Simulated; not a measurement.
# SnBr₂: density of states by element and shell

SnBr₂ (space group P3̄m1, No. 164), with a = 4.330 Å and c = 6.560 Å. Calculated with the r²SCAN functional (a plane-wave cutoff of 500 eV and 6 × 6 × 4 k-points); the density of states was taken on 12 × 12 × 6 k-points. The curves are smoothed (Gaussian, σ = 0.1 eV). Zero is the top of the valence band.

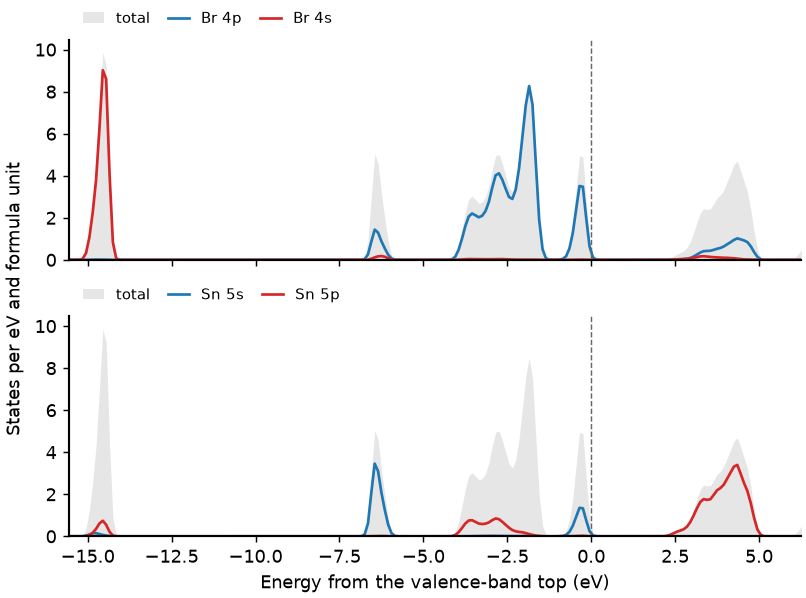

## Read from the plot

1. Read off the gap.
2. Which shell gives the states between −14.9 and −14.4 eV, and how many electrons per formula unit do they hold?
3. What are the lowest empty states made of?

## Answers

1. About 2.2 eV.
2. Nearly all Br 4s (91 %); 4 electrons.
3. Mainly Sn 5p (74 %) with Br 4p (15 %), counted over 1.5 eV from the edge.

r²SCAN as a rule gives too small a gap. The run has no spin–orbit coupling, which matters for Br and Sn. The structure is taken as given: this run doesn't tell whether it is the form that the compound takes at room conditions.

Run time: 17 s on 2 threads of Arm Neoverse V1, shared host (SCF, fields at the nuclei and DOS, r2SCAN, SnBr2, 3 atoms, k-mesh 6×6×4, cutoff 500 eV, dense mesh 12×12×6).
